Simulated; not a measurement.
# Run report: Ti₁₈O₃₅, geometry relaxation (part 1 of 4)

The run: geometry relaxation of Ti₁₈O₃₅ (defect cell, 53 atoms in the cell). Method and program: DFT PBE, scalar-relativistic, plane waves, PAW, spin-polarised.

The structure derives from an entry of the Crystallography Open Database. Figures and captions count atoms from 1; the log counts them from 0 in places.

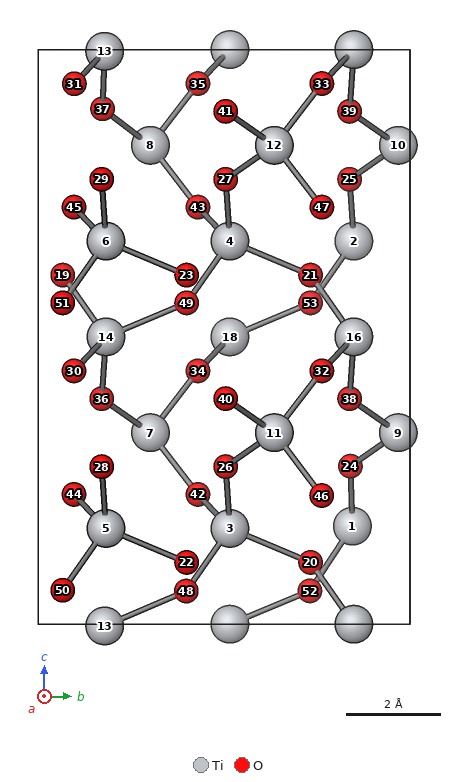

The structure as given in the input (ball-and-stick view of the cell of the calculation, along the a axis; atoms are numbered from 1 in the order of the input). An atom can appear more than once, as a periodic image. Near neighbours in the periodic cell (some may lie outside the picture): Ti has 3 O at 1.64 to 1.91 Å; Ti has 4 O at 1.73 to 1.90 Å; O has 2 Ti at 1.64 to 1.91 Å.

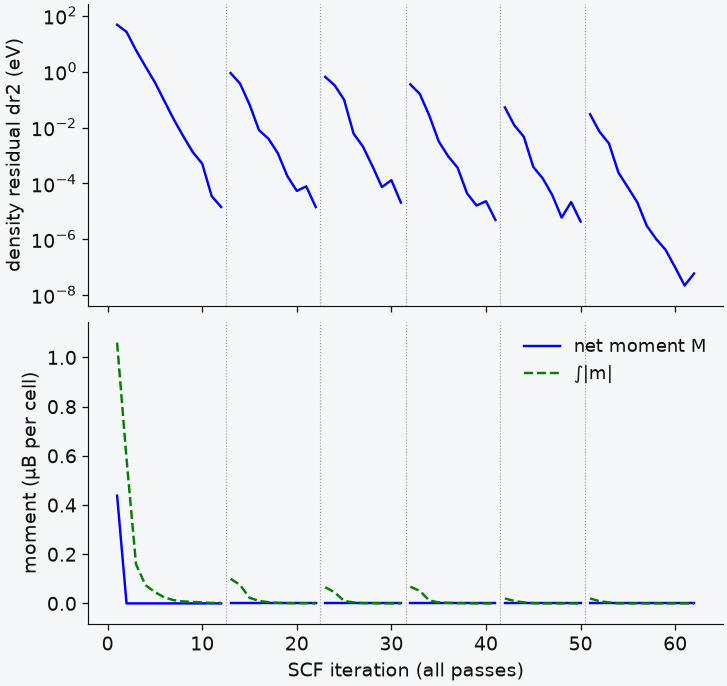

Convergence of the self-consistent field: density residual dr2 and magnetic moment against the SCF iteration. The dotted lines part the SCF passes of the relaxation: geometry steps, rejected trials and re-solves on a re-selected basis. The 6 passes take 9 to 12 iterations each, 62 in all. The net moment goes from 0.4 to 0.0 μB per cell, and ∫|m| falls to zero.

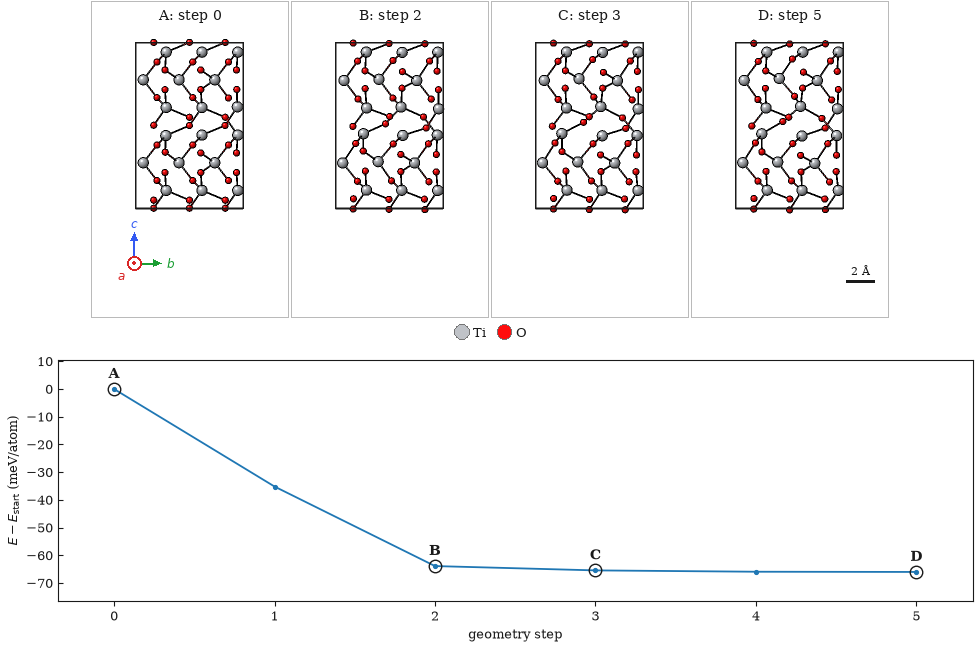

Frames of the relaxation (ball-and-stick view of the cell of the calculation (origin shifted), along the a axis) above the curves, on which the letters mark them (the first geometry is step 0 here and step 1 in the log).

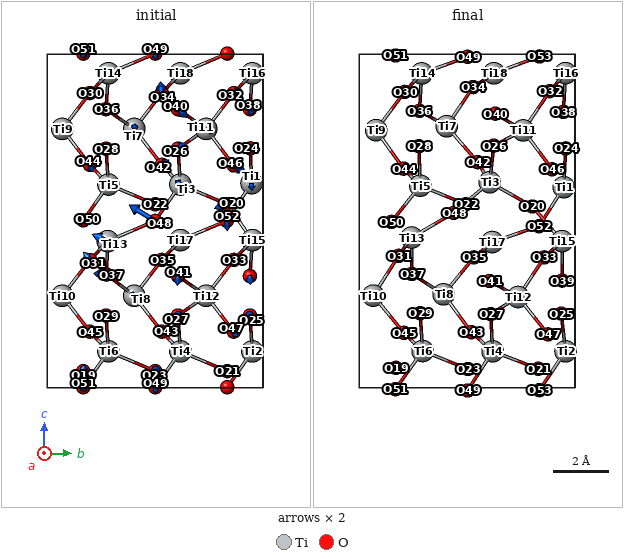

Before (left) and after (right) the relaxation, at one scale (ball-and-stick view of the cell of the calculation (origin shifted), along the a axis). The blue arrows give the displacements, magnified 2 times. The largest move is that of O48, 0.59 Å. By element the largest moves are O 0.59 Å, Ti 0.33 Å. The lattice vectors keep their values. Among the contacts that change: Ti13–O37 1.636 → 1.820 Å, Ti13–O48 1.908 → 1.801 Å, Ti1–O24 1.711 → 1.812 Å, Ti11–O46 1.737 → 1.836 Å. Among the angles that change: Ti3–O48–Ti13 138.3° → 158.2°, Ti3–O20–Ti15 137.9° → 146.6°, O20–Ti3–O48 103.4° → 110.5°. The energy falls by 66.0 meV per atom in 5 geometry steps. Largest force component: 4 eV/Å at the start, 0.043 eV/Å at the end. (Atoms are counted from 1 in the order of the input.)

The input and output of the run follow.

Input:
```yaml
crystal:
  lattice:
    - [7.9365, 4.58214, 0.0]
    - [-7.9365, 4.58214, 0.0]
    - [0.0, 0.0, 12.266]
  atoms:
    - { symbol: Ti, position: [0.1470797586, 0.8451846609, 0.1705634111], spin: 0.5 }
    - { symbol: Ti, position: [0.151, 0.849, 0.666667] }
    - { symbol: Ti, position: [0.484333, 0.515667, 0.166667] }
    - { symbol: Ti, position: [0.484333, 0.515667, 0.666667] }
    - { symbol: Ti, position: [0.817667, 0.182333, 0.166667] }
    - { symbol: Ti, position: [0.817667, 0.182333, 0.666667] }
    - { symbol: Ti, position: [0.151, 0.302, 0.333333] }
    - { symbol: Ti, position: [0.151, 0.302, 0.833333] }
    - { symbol: Ti, position: [0.484333, 0.968667, 0.333333] }
    - { symbol: Ti, position: [0.484333, 0.968667, 0.833333] }
    - { symbol: Ti, position: [0.817667, 0.635333, 0.333333] }
    - { symbol: Ti, position: [0.817667, 0.635333, 0.833333] }
    - { symbol: Ti, position: [0.360061715, 0.1787988595, -0.0030445898], spin: 0.5 }
    - { symbol: Ti, position: [0.364667, 0.182333, 0.5] }
    - { symbol: Ti, position: [0.698, 0.849, 0.0] }
    - { symbol: Ti, position: [0.698, 0.849, 0.5] }
    - { symbol: Ti, position: [0.031333, 0.515667, 0.0] }
    - { symbol: Ti, position: [0.031333, 0.515667, 0.5] }
    - { symbol: O, position: [0.237, 0.066, 0.6075] }
    - { symbol: O, position: [0.570333, 0.732667, 0.1075] }
    - { symbol: O, position: [0.570333, 0.732667, 0.6075] }
    - { symbol: O, position: [0.903667, 0.399333, 0.1075] }
    - { symbol: O, position: [0.903667, 0.399333, 0.6075] }
    - { symbol: O, position: [0.2680254666, 0.8398543197, 0.2750122927] }
    - { symbol: O, position: [0.267333, 0.837667, 0.774167] }
    - { symbol: O, position: [0.600667, 0.504333, 0.274167] }
    - { symbol: O, position: [0.600667, 0.504333, 0.774167] }
    - { symbol: O, position: [0.934, 0.171, 0.274167] }
    - { symbol: O, position: [0.934, 0.171, 0.774167] }
    - { symbol: O, position: [0.495667, 0.096333, 0.440833] }
    - { symbol: O, position: [0.4919089835, 0.0974024588, 0.9404982217] }
    - { symbol: O, position: [0.829, 0.763, 0.440833] }
    - { symbol: O, position: [0.829, 0.763, 0.940833] }
    - { symbol: O, position: [0.162333, 0.429667, 0.440833] }
    - { symbol: O, position: [0.162333, 0.429667, 0.940833] }
    - { symbol: O, position: [0.237, 0.171, 0.3925] }
    - { symbol: O, position: [0.2393494256, 0.1732609846, 0.8969405924], spin: 0.5 }
    - { symbol: O, position: [0.570333, 0.837667, 0.3925] }
    - { symbol: O, position: [0.570333, 0.837667, 0.8925] }
    - { symbol: O, position: [0.903667, 0.504333, 0.3925] }
    - { symbol: O, position: [0.903667, 0.504333, 0.8925] }
    - { symbol: O, position: [0.267333, 0.429667, 0.225833] }
    - { symbol: O, position: [0.267333, 0.429667, 0.725833] }
    - { symbol: O, position: [0.600667, 0.096333, 0.225833] }
    - { symbol: O, position: [0.600667, 0.096333, 0.725833] }
    - { symbol: O, position: [0.9294369558, 0.7625073781, 0.2238949353] }
    - { symbol: O, position: [0.934, 0.763, 0.725833] }
    - { symbol: O, position: [0.4935528682, 0.3983792131, 0.0576670559], spin: 0.5 }
    - { symbol: O, position: [0.495667, 0.399333, 0.559167] }
    - { symbol: O, position: [0.829, 0.066, 0.059167] }
    - { symbol: O, position: [0.829, 0.066, 0.559167] }
    - { symbol: O, position: [0.1611091732, 0.7307697061, 0.0579734226], spin: 0.5 }
    - { symbol: O, position: [0.162333, 0.732667, 0.559167] }
magnetization:
  spin_polarized: true
basis:
  ecutwfc: 420
  fft_grid_basis: typed
kpoints:
  mp_grid: { grid: [3, 3, 1] }
hamiltonian:
  xc: pbe
  pseudopotentials: { kind: paw }
scf:
  occupations: { method: gaussian, width: 0.05 }
output:
  forces: true
  stress: false
  eigenvalues: false
  bader: false
  write_density: false
  volumetric_format: npy
  populations: true
relax:
  adjacent_minimum: "off"
  max_steps: 30
  f_tol: 0.05
```

Run as:
```bash
dft run input.yaml --threads 8 --pin off --max-ram 16384MiB --backend cpu --events-out ev --progress --plain --runs-dir out
```

Output:
```
settings of this run that can trade accuracy for cost: output.eigenvalues: false. Do not mix this run's numbers with those of runs without the same settings; the input reference describes each key
Engine: dft, aarch64-unknown-linux-gnu
Pseudopotentials: kind: paw
Pseudopotential: Ti, paw, valence charge 12, recommended cutoff 420 eV (normal), Ti.paw
Pseudopotential: O, paw, valence charge 6, recommended cutoff 420 eV (normal), O.paw
Functional definition: PBE
  parameter kappa = 0.804
  parameter beta = 0.06672455060314922
  exchange = pbe_x(kappa = kappa, mu = beta*pi^2/3)
  correlation = pbe_c(beta = beta)
Crystal: 53 atoms, lattice volume = 892.134 Å³
Basis set: ecut = 420 eV, 17549 PW (Γ), exchange–correlation on 128×128×180 points (8 copies of the dense FFT grid, shifted against one another)
Bands: 268, of which v1, the nominal top of the filled ones, is band 213 counted from 1 (212 counted from 0)
Symmetry: 1 space group operations
Space group: P1 (ITA 1), of the structure as read, at distance tolerance 9.6e-5 Å
Magnetic group: BNS 1.1 (UNI 1), of the structure as read, at distance tolerance 9.6e-5 Å
k-points: 5 of 9 (time reversal used)
Non-local potential: Ti, projectors of the file, l = 0: 3, l = 1: 2, l = 2: 3, l = 3: 1
Non-local potential: O, projectors of the file, l = 0: 2, l = 1: 2, l = 2: 1
PAW form: soft (Blöchl's): semilocal exchange-correlation on the pseudo side does not see the compensation charge
PAW one-centre angular grid: Ti, 590 points (default); XC on 64 Gauss nodes
PAW one-centre angular grid: O, 110 points (default); XC on 64 Gauss nodes
Initial density: superposition of atomic densities (chi_scale 0.1, normalization cell, long waves kept (reshape's long-wave potential 0.29 eV rms))
Starting moments: Σ|m| = 2.5 μB on 5 of 53 sites
Initial wavefunctions: pseudopotential atomic-orbital guess
Functional: x = pbe(κ = 0.804, μ = 0.2195149727645171), c = pbe(β = 0.06672455060314922)
SCF iter   1: F=—  HF=-64925.177972 eV  |F-HF|=—  |Δ(HF+E_count)|=         —  Δρ=3.28e-2 (↑3.17e-2 ↓3.28e-2)  dr2=4.78e1  dr2_m=5.19e-1  M=0.438 μB ∫|m|=1.060 μB  β_m=0.30  ethr=3.10e-3  ⟨swp⟩=5.0  Hψ=9943  notcnv=0  defer=80
Mixer restart at iter 1: flushing history
preconditioner: auto → Kerker (q_TF=auto, 2.412 Å⁻¹)  [metal: Δε(μ)=0.011 eV  Ē_g=9.922 eV  σ=0.050 eV  W_gap=0.12  n_scr=212 (ndim 8)  ℏωp=20.9 eV  f_vac=0.064  D(μ)=16.98/eV (n_scr^D=96)]
spin=Collinear: Kerker preconditioning applied to the charge; magnetization (m = ρ↑ − ρ↓) channel mixes plain (no charge-response kernel on spin).
SCF iter   2: F=—  HF=-64920.720951 eV  |F-HF|=—  |Δ(HF+E_count)|=    4.46e0  Δρ=2.46e-2 (↑2.15e-2 ↓2.46e-2)  dr2=2.65e1  dr2_m=3.87e-1  M=0.000 μB ∫|m|=0.587 μB  β_m=0.63  ethr=3.10e-3  ⟨swp⟩=3.0  Hψ=5098  notcnv=0  defer=447
preconditioner: auto → Resta (q_TF=auto, 2.412 Å⁻¹)  ε∞=5.4  [insulator: Δε(μ)=0.355 eV  Ē_g=9.959 eV  σ=0.050 eV  W_gap=1.00  n_scr=212 (ndim 8)  ℏωp=20.9 eV  f_vac=0.063  D(μ)=0.00/eV (n_scr^D=0)  ε∞_Penn≈5.4]
spin=Collinear: Resta preconditioning applied to the charge; magnetization (m = ρ↑ − ρ↓) channel mixes plain (no charge-response kernel on spin).
SCF iter   3: F=—  HF=-64920.388496 eV  |F-HF|=—  |Δ(HF+E_count)|=   3.32e-1  Δρ=1.12e-2 (↑1.12e-2 ↓1.04e-2)  dr2=5.84e0  dr2_m=1.21e-2  M=-0.000 μB ∫|m|=0.159 μB  β_m=0.62  ethr=3.10e-3  ⟨swp⟩=3.0  Hψ=4866  notcnv=0  defer=447
SCF iter   4: F=—  HF=-64919.819804 eV  |F-HF|=—  |Δ(HF+E_count)|=   5.69e-1  Δρ=6.04e-3 (↑5.75e-3 ↓6.04e-3)  dr2=1.53e0  dr2_m=6.78e-3  M=0.000 μB ∫|m|=0.074 μB  β_m=0.63  ethr=1.37e-3  ⟨swp⟩=2.8  Hψ=5185  notcnv=0  defer=468
SCF iter   5: F=—  HF=-64919.912063 eV  |F-HF|=—  |Δ(HF+E_count)|=   9.23e-2  Δρ=3.20e-3 (↑3.17e-3 ↓3.20e-3)  dr2=4.12e-1  dr2_m=2.67e-3  M=0.000 μB ∫|m|=0.046 μB  β_m=0.66  ethr=3.60e-4  ⟨swp⟩=2.0  Hψ=4882  notcnv=0  defer=468
SCF iter   6: F=—  HF=-64920.051270 eV  |F-HF|=—  |Δ(HF+E_count)|=   1.39e-1  Δρ=1.37e-3 (↑1.31e-3 ↓1.37e-3)  dr2=8.85e-2  dr2_m=3.02e-4  M=0.000 μB ∫|m|=0.024 μB  β_m=0.67  ethr=9.67e-5  ⟨swp⟩=2.2  Hψ=3887  notcnv=0  defer=471
SCF iter   7: F=—  HF=-64920.112620 eV  |F-HF|=—  |Δ(HF+E_count)|=         —  Δρ=6.69e-4 (↑6.69e-4 ↓6.65e-4)  dr2=1.93e-2  dr2_m=4.04e-5  M=0.000 μB ∫|m|=0.013 μB  β_m=0.67  ethr=2.08e-5  ⟨swp⟩=2.0  Hψ=3999  notcnv=0  defer=471
SCF iter   8: F=—  HF=-64920.127384 eV  |F-HF|=—  |Δ(HF+E_count)|=   1.48e-2  Δρ=3.54e-4 (↑3.50e-4 ↓3.54e-4)  dr2=4.84e-3  dr2_m=1.09e-5  M=0.000 μB ∫|m|=0.008 μB  β_m=0.64  ethr=4.53e-6  ⟨swp⟩=2.0  Hψ=3838  notcnv=0  defer=471
SCF iter   9: F=—  HF=-64920.129001 eV  |F-HF|=—  |Δ(HF+E_count)|=   1.62e-3  Δρ=1.84e-4 (↑1.84e-4 ↓1.78e-4)  dr2=1.32e-3  dr2_m=5.21e-6  M=0.000 μB ∫|m|=0.006 μB  β_m=0.71  ethr=1.14e-6  ⟨swp⟩=2.0  Hψ=3820  notcnv=0  defer=471
SCF iter  10: F=—  HF=-64920.130521 eV  |F-HF|=—  |Δ(HF+E_count)|=   1.52e-3  Δρ=1.15e-4 (↑1.15e-4 ↓1.10e-4)  dr2=5.08e-4  dr2_m=1.70e-6  M=0.000 μB ∫|m|=0.004 μB  β_m=0.60  ethr=3.09e-7  ⟨swp⟩=2.0  Hψ=3783  notcnv=0  defer=471
SCF iter  11: F=—  HF=-64920.130801 eV  |F-HF|=—  |Δ(HF+E_count)|=   2.80e-4  Δρ=2.93e-5 (↑2.93e-5 ↓2.84e-5)  dr2=3.49e-5  dr2_m=2.91e-7  M=0.000 μB ∫|m|=0.002 μB  β_m=0.67  ethr=1.19e-7  ⟨swp⟩=2.0  Hψ=3752  notcnv=0  defer=471
SCF iter  12: F=-64920.130846 eV  HF=-64920.130843 eV  |F-HF|=2.75e-6  |Δ(HF+E_count)|=   4.22e-5  Δρ=1.83e-5 (↑1.83e-5 ↓1.75e-5)  dr2=1.43e-5  dr2_m=6.20e-8  M=0.000 μB ∫|m|=0.002 μB  ethr=8.19e-9  ⟨swp⟩=2.0  Hψ=8849  notcnv=0
WARN: the starting moments were not kept: the SCF closed with an absolute magnetisation of 1.7e-3 μB, where they sum to 2.5 μB in size (5 sites). That is at most 0.1 of that sum. Measured as dr2_m measures the in/out step, that magnetisation stands 5.3e-7 eV from none, at or under the dr2_threshold of 6.3e-5 eV: it is no larger than a step whose dr2_m would equal this threshold. The system may hold no moment; this SCF shows only that its start led to no more than that. To try another start: raise the starting moments (crystal.atoms[].spin, magnetization.per_species, magnetization.initial_magnetization, or on a non-collinear deck that types none of these the spinor_matrix: blocks that start its atoms; where the total moment is fixed, keep their sum and leave initial_magnetization as it is; typed ones take the place of any that the run laid by itself, positive ones on a crystal's lanthanoids without a Hubbard term where scf.initial_density.shell_occupations: [] is typed) or, if the notice of its spin-set hold's release reads "site moments contracting" or "site moments show no strong build", lengthen the hold (scf.mixing.spin_hold: { on: { confirm: 4 } }). Each may lead to a state that holds a moment. A second SCF, from the converged charge density, with the starting moments and any scf.initial_density.shell_occupations laid on it anew, would have followed, and was not run: the deck does not ask for one (magnetization.retry_lost_moments is false, the default). To let it run, set magnetization.retry_lost_moments: true and run the deck again, where that key's refused combinations let it; where memory then withholds it, that run's warning says so.
SCF 1 converged in 12 iterations: F = -64920.130846 eV  dr2 = 1.43e-5
  greatest PAW one-centre occupation: 0.999 electrons in one spin orbital (limit 2), on the Ti atom at site 16 (counted from 0), in its partial waves of l = 0
relax step   1: F+E_penalty+E_count = -64920.13084590 eV  Δ(F+E_penalty+E_count) = +0.000e0 eV  max|allowed force component| = 4.043e0 eV/Å  Δτ_max = 0.0000 Å  (12 SCF iters, dr2 threshold 6.25e-5 eV, accepted)
Initial density: handed on by an earlier stage of this run
Starting moments: Σ|m| = 2.5 μB on 5 of 53 sites; this step starts from the density that it was given
Initial wavefunctions: those handed on with the density
iter 1 solved again at ethr=2.07e-4 eV; its pass at ethr=3.10e-3 eV (dr2=8.82e-1 eV) is discarded
```

The run behind this (53 atoms in its input) took 7.7 min on 8 threads of Arm Neoverse V1, with a peak memory of 8 GiB. The host was shared with other jobs. The program was a development build.
